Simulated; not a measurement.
# Charge state 0 of Cl_S in ZnS (F-43m), part 2 of 2

Aim: the structure, spin and electronic states of Cl_S in ZnS (F-43m) with charge 0. The model is a cell of 54 host atoms with 1 S taken out and 1 Cl put in.

Plane-wave PAW DFT, r2SCAN; relaxation and single points of a defect supercell.

So far: The starting structure; Geometry, r2SCAN.

## Step 2: Geometry, r2SCAN (continued)

Level of this step: plane-wave PAW DFT, r2SCAN; relaxation of all atoms of a defect supercell; PAW set soft_1.

Relaxation path:

```
step  energy less that of the first step (eV)  largest force component (eV/Å)
   1                                   0.0000                          1.0679
   2                                  -0.6754                          0.6236
   3                                  -1.0010                          0.0699
   4                                  -1.0035                          0.0366
   5                                  -1.0042                          0.0240
   6                                  -1.0050                          0.0066
```

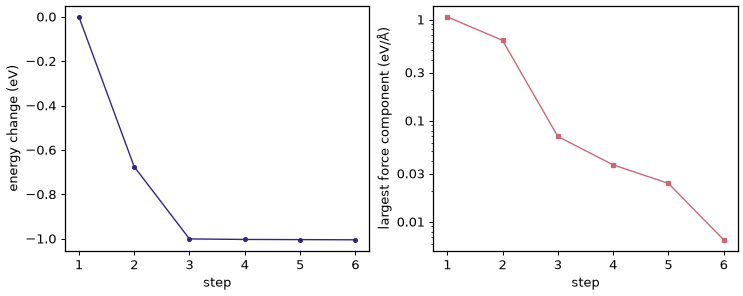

Energy and largest force along the relaxation.

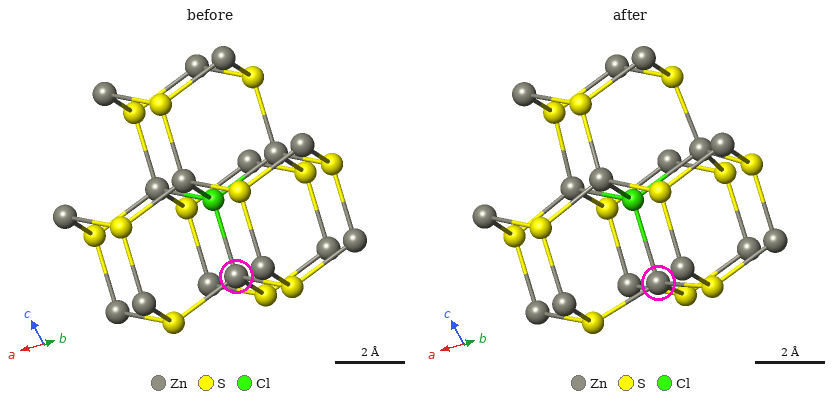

Before and after: the atoms that start within 5 Å of the centre. Zn33, which moves most, is ringed if it is among them.

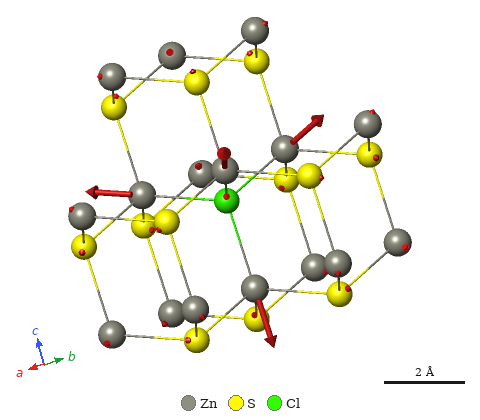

Displacements in the relaxation from the typed sites near the centre, exaggerated, the mean shift taken out; the longest in the cell stands for 0.20 Å.

The atoms that moved most (Å, from the sites as typed, ahead of the random displacement, the mean shift of all atoms taken out):

```
atom      dx      dy      dz  length
Zn33  -0.118  -0.118   0.115   0.203
Zn29  -0.117   0.115  -0.117   0.202
Zn17   0.114  -0.117  -0.117   0.201
Zn35   0.115   0.115   0.115   0.200
Zn15   0.001  -0.023   0.001   0.023
Zn11   0.001   0.001  -0.023   0.023
 Zn7  -0.005  -0.005  -0.022   0.023
Zn45  -0.022  -0.005  -0.006   0.023
```

The largest force component ends at 0.0066 eV/Å, within the tolerance of 0.02 eV/Å. The energy fell by 1.01 eV, counted from the randomly displaced start.

Neighbours of Cl10 at the end:

```
atom  distance (Å)
Zn35         2.515
Zn17         2.541
Zn29         2.542
Zn33         2.543
 S12         3.807
 S16         3.808
 S28         3.808
 S48         3.818
 S52         3.818
  S6         3.818
 S22         3.819
 S14         3.819
 S26         3.819
  S4         3.830
 S46         3.830
  S8         3.831
```

## Step 3: Single point on the relaxed structure

Defect states can disperse in a cell of this size, so the energy is taken again at a 2×2×2 shifted mesh, on the relaxed structure. This run also reports how far each state near the gap is spread, and the spin density at the nuclei.

The sampling is now a 2×2×2 shifted mesh.

File q0_M1.point/input.yaml:

```yaml
crystal:
  checkpoint: "../q0_M1.relax.run"
  host: checkpoint
basis:
  ecutwfc: 500
  xc_grid: 2
hamiltonian:
  xc: r2scan
  pseudopotentials: { kind: paw, paw: { folder: soft_1 } }
kpoints:
  mp_grid: { grid: [2, 2, 2], shift: [0.5, 0.5, 0.5] }
magnetization:
  spin_polarized: true
  initial_magnetization: 1
  spin_locking: { lock_magnetization: hard }
scf:
  occupations: { method: fermi_dirac, width: 0.01 }
  max_iter: 100
output:
  forces: true
  eigenvalues: true
  charged_corrections:
    epsilon: 6.09
    static_epsilon: 9.21
    defect_position: [0.25, 0.583333, 0.583333]
  eigenstates: { localisation: true }
  populations: true
  efg: {}
checkpoint:
  read: "../q0_M1.relax.run"
  write: "../q0_M1.point.run"
  compress: false
  write_wavefunctions: false
  write_every: 100000
```

The run is started by

```sh
$ dft run input.yaml --threads 4 --pin off --max-ram 15073MiB --backend cpu --events-out ev --progress --plain --runs-dir out
```

Numbers of over 12 decimals in the logs are rounded to 6 here.

What it wrote:

```text
[...]
crystal.checkpoint: the structure is that of <dir>, a `relax` run, at its step 6: its result, under r2scan at a charge of 0 e; 54 atoms read, 0 with a starting moment; crystal.structure_sha256 for this input is
[...]
Crystal: 54 atoms, lattice volume = 1057.178 Å³
Basis set: ecut = 500 eV, 26813 PW (Γ), exchange–correlation on 180×180×180 points (8 copies of the dense FFT grid, shifted against one another)
Bands: 298, of which v1, the nominal top of the filled ones, is band 244 counted from 1 (243 counted from 0)
Symmetry: 1 space group operations
[...]
k-points: 4 of 8 (time reversal used)
[...]
Stability of the state it starts from, as read at its close in the collinear treatment: not read, because the mixer in use, unlike msr1, does not test its closes by its own steps (another_mixer); its run was given moments
Starting moments: Σ|m| = 1 μB on 54 of 54 sites; this step starts from the density that it was given
[...]
SCF iter  12: F=-114478.658321 eV  HF=-114478.658321 eV  |F-HF|=3.94e-9  |Δ(HF+E_count)|=   4.50e-9  Δρ=8.18e-7 (↑7.75e-7 ↓8.18e-7)  dr2=2.32e-8  dr2_τ=1.21e-10  dr2_m=1.47e-10  M=1.000 μB ∫|m|=1.036 μB  ethr=1.01e-11  ⟨swp⟩=3.1  Hψ=6309  notcnv=0
SCF 1 converged in 12 iterations: F = -114478.658321 eV  dr2 = 2.32e-8
[...]
this state was not tested for a lower state beside it, because the mixer in use, unlike msr1, does not test its closes by its own steps (another_mixer; see scf.mixing.algorithm and scf.lower_state_search)
SCF converged after 12 iterations
Magnetization: 1.0000 μB (244.0000 up, 243.0000 down)
Absolute magnetization: 1.0489 μB (∫|ρ↑−ρ↓|, with the PAW one-centre terms)
[...]
Per-site moments (μB) at R_I (Å): [(0.00357323, 0.958661), (0.00740482, 0.957002), (0.00230043, 0.955197), [... 51 left out ...]
Free energy (F): -114478.658321 eV
[...]
Internal energy: -114478.653163 eV  (E = F + TS)
E sigma→0 (E₀):  -114478.655742 eV
Entropy (-TS):   -0.005158 eV (-0.096 meV/atom)
Fermi energy:    8.995413 (↑ 9.330783, ↓ 7.079827) eV
[...]
--- Forces (eV/Å), atoms counted from 1 ---
  atom   1  Zn     0.02438511     0.03102062     0.03102953
  atom   2  S     -0.03698825    -0.03596779    -0.03592518
  [... 1 atom left out ...]
  atom   4  S     -0.06185208    -0.02280160    -0.06182270
  [... 3 atoms left out ...]
  atom   8  S     -0.06285715    -0.06286909    -0.02263116
  [... 1 atom left out ...]
  atom  10  Cl    -0.03150531    -0.03067006    -0.02901611
  [... 6 atoms left out ...]
  atom  17  Zn    -0.02740893     0.08252419     0.08322195
  [... 4 atoms left out ...]
  atom  22  S     -0.07227683     0.00120144    -0.03064606
  [... 3 atoms left out ...]
  atom  26  S     -0.07302559    -0.03085484     0.00154292
  [... 2 atoms left out ...]
  atom  29  Zn     0.08296024    -0.02865050     0.08345080
  [... 3 atoms left out ...]
  atom  33  Zn     0.08483574     0.08488838    -0.02948823
  [... 1 atom left out ...]
  atom  35  Zn    -0.02156173    -0.02145599    -0.02069935
  [... 10 atoms left out ...]
  atom  46  S     -0.02294021    -0.06183644    -0.06137756
  [... 8 atoms left out ...]
  max |Σ_I F_I| component: 8.23e-4 eV/Å
--- PAW observables at the nuclei: V_zz in 10²¹ V/m², potentials from the cell's mean, atoms counted from 1 ---
  [... 6 lines on atoms farther from the defect left out ...]
  atom   4  S  V_zz =    +1.026353   η = 0.0255   by run symmetry: allowed
            electrostatic potential = -1632.697335 V   contact ρ = 19866.278030 e/Å³   contact ρ_s (e/Å³): all electrons +0.897495, valence +0.878834
  [... 6 lines on atoms farther from the defect left out ...]
  atom   8  S  V_zz =    +1.030877   η = 0.0229   by run symmetry: allowed
[...]
atom  10  Cl V_zz =    +0.394392   η = 0.0785   by run symmetry: allowed
[...]
atom  17  Zn V_zz =    +8.246277   η = 0.0289   by run symmetry: allowed
[...]
atom  22  S  V_zz =    +0.838144   η = 0.0986   by run symmetry: allowed
[...]
atom  26  S  V_zz =    +0.841734   η = 0.0967   by run symmetry: allowed
[...]
atom  29  Zn V_zz =    +8.256568   η = 0.0280   by run symmetry: allowed
[...]
atom  33  Zn V_zz =    +8.282942   η = 0.0288   by run symmetry: allowed
[...]
atom  35  Zn V_zz =    +7.967870   η = 0.0008   by run symmetry: allowed
[...]
atom  46  S  V_zz =    +1.025690   η = 0.0253   by run symmetry: allowed
[...]
--- Band table (eV; the first three rows and the last of 8) ---
[...]
[... further k-points left out ...]
--- Löwdin populations: 54 sites ---
  site symbol       q [e]    m [muB]
     0     Zn     10.6837     0.0110
     1      S      7.1357     0.0078
  [... 1 atom left out ...]
     3      S      7.1322     0.0136
  [... 3 atoms left out ...]
     7      S      7.1322     0.0136
  [... 1 atom left out ...]
     9     Cl      7.6404     0.0076
  [... 6 atoms left out ...]
    16     Zn     10.7226     0.0548
  [... 4 atoms left out ...]
    21      S      7.1311     0.0126
  [... 3 atoms left out ...]
    25      S      7.1311     0.0126
  [... 2 atoms left out ...]
    28     Zn     10.7226     0.0547
  [... 3 atoms left out ...]
    32     Zn     10.7226     0.0547
  [... 1 atom left out ...]
    34     Zn     10.7150     0.0470
  [... 10 atoms left out ...]
    45      S      7.1322     0.0136
  [... 8 atoms left out ...]
  spilling = 0.010766 (of n_electrons = 487.000000)
```

Elapsed: 7.7 min, on 4 threads of Arm Neoverse V1, shared host; peak memory 8.1 GiB.

In the SCF lines HF is the Harris–Foulkes energy and dr2 the Hartree energy of the density residual, in eV; the loop may stop once dr2 is under the threshold and the program's other checks hold. Hψ counts applications of the Hamiltonian.

Under r2SCAN at a 2×2×2 shifted mesh the largest force component on this structure is 0.08 eV/Å.

From eigenstates.tsv, first k-point; energies on the run's zero. The participation number counts the atoms that a state is spread over, of 54; bands count from 0.

```
spin  band  energy (eV)  occupation  participation  largest share on  share
down   237        4.890        1.00           37.8                S6   0.04
down   238        4.997        1.00           41.0               S36   0.04
down   239        5.073        1.00           40.8               S36   0.04
down   240        5.073        1.00           40.8               S36   0.04
down   241        5.485        1.00           38.8               S54   0.04
down   242        5.485        1.00           38.8               S24   0.04
down   243        8.668        0.00           51.1              Zn17   0.03
down   244        9.390        0.00           40.4              Cl10   0.05
down   245        9.564        0.00           44.7              Zn35   0.04
down   246        9.637        0.00           38.3               Zn3   0.05
down   247        9.810        0.00           46.0              Zn33   0.04
  up   239        5.061        1.00           40.9               S36   0.04
  up   240        5.061        1.00           40.9               S36   0.04
  up   241        5.474        1.00           38.7               S54   0.04
  up   242        5.474        1.00           38.7               S24   0.04
  up   243        8.600        1.00           48.5              Zn17   0.04
  up   244        9.300        0.95           36.2              Cl10   0.06
  up   245        9.512        0.00           43.0              Zn35   0.05
  up   246        9.600        0.00           37.7               Zn3   0.05
  up   247        9.777        0.00           44.0              Zn35   0.07
  up   248        9.783        0.00           45.8              Zn33   0.05
  up   249        9.783        0.00           45.8              Zn17   0.04
```

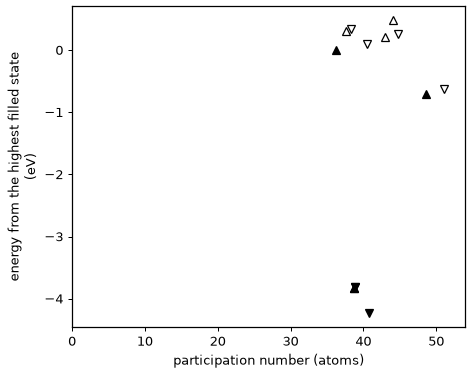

States next to the filling edge at the first k-point: energy against spread. Filled marks are occupied, open marks empty; triangles up and down are the spins.

Löwdin populations of the atoms near the centre, and their excess over far atoms of the same element, which can also hold differences between inequivalent host sites (the log counts sites from 0):

```
atom  distance from the centre (Å)  electrons  excess
Cl10                          0.02      7.640       -
Zn33                          2.53     10.723   0.036
Zn29                          2.53     10.723   0.036
Zn17                          2.54     10.723   0.036
Zn35                          2.54     10.715   0.028
  S8                          3.81      7.132  -0.003
  S4                          3.81      7.132  -0.003
 S46                          3.81      7.132  -0.003
```

The atoms' spheres hold 0.43 of the 1 μB, none over 0.03 μB.

Contact couplings A = (2/3) μ0 ge μB gN μN ρs / (2S h), for each element's most abundant magnetic isotope:

```
atom  isotope  distance from the centre (Å)  contact spin density (e/Å³)  A (MHz)
Cl10     35Cl                          0.02                         3.57    232.1
Zn17     67Zn                          2.54                         2.75    114.3
Zn29     67Zn                          2.53                         2.75    114.2
Zn33     67Zn                          2.53                         2.75    114.0
Zn35     67Zn                          2.54                         2.40     99.8
 S28      33S                          3.83                        0.974     49.6
 S16      33S                          3.83                        0.974     49.6
 S12      33S                          3.83                        0.973     49.5
Zn41     67Zn                          5.87                         1.19     49.4
Zn49     67Zn                          5.87                         1.19     49.4
```

From the caveats of place-levels on the r2SCAN run of this state at a 2×2×2 shifted mesh, each cut to its opening words:

- charge 0 (1 μB): a band-filling correction moves a carrier to the host's band edge, which changes its energy by -0.663 eV
- charge 0 (1 μB): its moments are held at its close (magnetization.spin_locking), by a field of 0.332 eV a Bohr magneton, and its energy and levels are of the state that this [...]
- charge 0 (1 μB): flagged: stability check not made

## Step 4: Outcome

```
charge                                                                 : 0
total moment                                                           : 1.00 μB, locked in the input
energy gained in the first finished relaxation of this state as set up : 1.01 eV, from the randomly displaced start
largest displacement from the ideal sites                              : 0.20 Å
neighbours of Cl10                                                     : Zn 2.52, Zn 2.54, Zn 2.54, Zn 2.54, S 3.81, S 3.81, S 3.81, S 3.82, S 3.82, S 3.82, S 3.82, S 3.82, S 3.82, S 3.83 Å
move of Cl10 off its site                                              : 0.02 Å
states at the filling edge                                             : filled in part
```

In words: At charge 0 the cell relaxes by 1.01 eV from its start (a figure that depends in part on that start) in its first finished relaxation; after the last one (r2SCAN) atoms stand up to 0.20 Å from the ideal sites. place-levels (r2SCAN) holds charge 0 at 1 μB, and puts (+1/0) at 2.70 eV (with band filling) (no change of the lowest state) and (0/−1) at 2.70 eV (with band filling) (no change of the lowest state) above the valence top, with a gap of 2.70 eV. The energy fell by 1.005 eV from the randomly displaced start; against the sites as typed, Zn33 ends farthest off, by 0.20 Å, once the mean shift is taken out. Under r2SCAN at a 2×2×2 shifted mesh, some levels at the filling edge are filled in part, under a smearing of 0.01 eV. Under r2SCAN at a 2×2×2 shifted mesh, the place-levels run that reads this state adds a band-filling term of -0.66 eV, which it does where it finds carriers beyond a band edge of the host. Under r2SCAN the spin or a carrier reads as spread out; as far as it is, those hyperfine couplings shrink as the cell grows and aren't those of a centre alone. Keep in mind: r2SCAN makes the gap too small and tends to spread out bound carriers.

[Logs are printed without paths, hosts, clocks, repeated set-up lines and the standing remarks that a program may print on its own settings, such as how far it seeks lower states.]

[Hosts, paths, dates, database ids (printed as entryN), source tags and the programs' standing remarks are cut or masked in the printed files.]

[A defect's name tells the site on which it was built; relaxed atoms can leave that site.]

[For some hosts the program warned that the k-mesh of the response run may be too coarse for force constants and the static dielectric constant; such warnings are not shown here.]
